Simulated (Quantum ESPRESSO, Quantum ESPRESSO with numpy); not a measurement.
# TlCl: electron mobility, acoustic against temperature, fitted and tested on a withheld row

System: TlCl, 1 Tl and 1 Cl in the cell, space group Fm-3m. Cell as run: a = 4.380, b = 4.380, c = 4.380 Å, angles 60.0, 60.0, 60.0°, 2 atoms. From the study “TlCl: polar coupling, polarons and model mobilities”.

Method: DFT LDA, scalar-relativistic, plane waves, PseudoDojo norm-conserving pseudopotentials (Quantum ESPRESSO 7.5). Settings shared by all rows: cutoff 62 Ry, fixed occupations. The relaxation-time mobilities include in-scattering, computed again from the inputs after a first pass without it. The continuum model cannot tell whether a carrier traps itself on a few atoms, as holes do in many halides and oxides. Two models stand side by side: the polaron model dresses the carrier and counts polar modes alone, while the relaxation-time model keeps the bare mass and adds acoustic and impurity scattering, so their mobilities need not agree. Hellwarth's formula also reads low where kT is well under the phonon energy, by about 3kT/2ħω. These are closed-form models on parabolic, isotropic bands, good for trends.

Models at n = N_ionised = 1e16 cm^-3; no intervalley or optical deformation scattering.

Computed values, one withheld:

```tsv
temperature (K)	electron mobility, acoustic (cm²/Vs)
100	36200
150	19700
200	12800
300	6970
400	?
500	3240
700	1960
```

Q: Choose a law, fit it, and give the withheld electron mobility, acoustic (temperature = 400 K).

**Law.** Phonon-limited mobilities often follow a power of the temperature over a limited range, a straight line of ln μ against ln T. Only rows from 200 K up are used. In symbols, ln μ = c0 + c1 ln T, with electron mobility, acoustic in cm²/Vs.

**Fit.** Least squares on 4 rows: the means are 5.94195 for ln T and 8.49265 for ln μ; the sums about the means are Sxx = 0.916402 and Sxy = -1.37292. So c1 = Sxy/Sxx = -1.4982 and c0 = 8.49265 − c1 × 5.94195 = 17.395.

```tsv
temperature (K)	ln T	ln μ	computed	fit	computed − fit
200	5.2983	9.4572	12800	12798.5	1.5
300	5.7038	8.8494	6970	6971.4	-1.4
500	6.2146	8.0833	3240	3243.1	-3.1
700	6.5511	7.5807	1960	1958.9	1.1
```

The exponent is c1 = -1.5, so μ goes as T^-1.5 over this range. This recovers the T^(−3/2) law that the deformation-potential formula has built in.

**Prediction.** At temperature = 400 K, ln T = 5.9915, the fit gives ln μ = 8.4185, so the law predicts 4530.3 cm²/Vs. The computed value is 4530 cm²/Vs, within one unit of its last digit of the prediction. The row lies between fitted rows, so this is an interpolation.

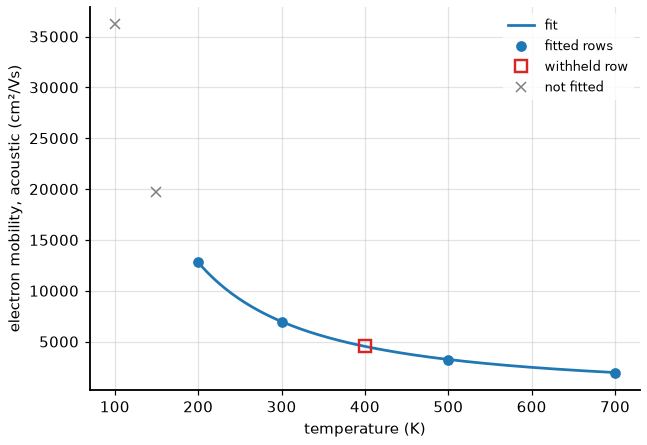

The rows, the fitted law and the withheld row.

Wall times in the study that this comes from, which may hold more runs than are used here (LDA, TlCl, 2 atoms, cutoff 62 Ry), on shared hosts:

| program | run | k-mesh | dense mesh | hardware | runs | wall time |
| --- | --- | --- | --- | --- | --- | --- |
| Quantum ESPRESSO's pw.x | SCF | 6×6×6 | – | 4 MPI ranks of Arm Neoverse V2 | 8 | 3.4 to 6.7 s each |
| Quantum ESPRESSO's pw.x | cell relaxation | 6×6×6 | – | 4 MPI ranks of Arm Neoverse V2 | 1 | 25 s |
| Quantum ESPRESSO's pw.x | states at fixed density | 18×18×18 | 18×18×18 | 4 MPI ranks of Arm Neoverse V2 | 1 | 31 s |
| Quantum ESPRESSO's pw.x | bands at fixed density | – | – | 4 MPI ranks of Arm Neoverse V2 | 8 | 1.8 to 18 s each |
| Quantum ESPRESSO's ph.x | phonons by linear response | 6×6×6 | – | 4 MPI ranks of Arm Neoverse V2 | 1 | 71 s |
| Quantum ESPRESSO's dynmat.x | zone-centre modes, IR and Raman | 6×6×6 | – | 1 thread of Arm Neoverse V2 | 2 | 0.46 to 0.47 s each |

Each time is that of one step. Some steps read the files of earlier runs, which need not all be listed here.

[Launcher and loader lines and one remark on files are left out of these logs.]

[Logs are printed without paths, hosts, clocks, repeated set-up lines and the standing remarks that a program may print on its own settings, such as how far it seeks lower states.]

[Hosts, paths, dates, database ids (printed as entryN), source tags and the programs' standing remarks are cut or masked in the printed files.]
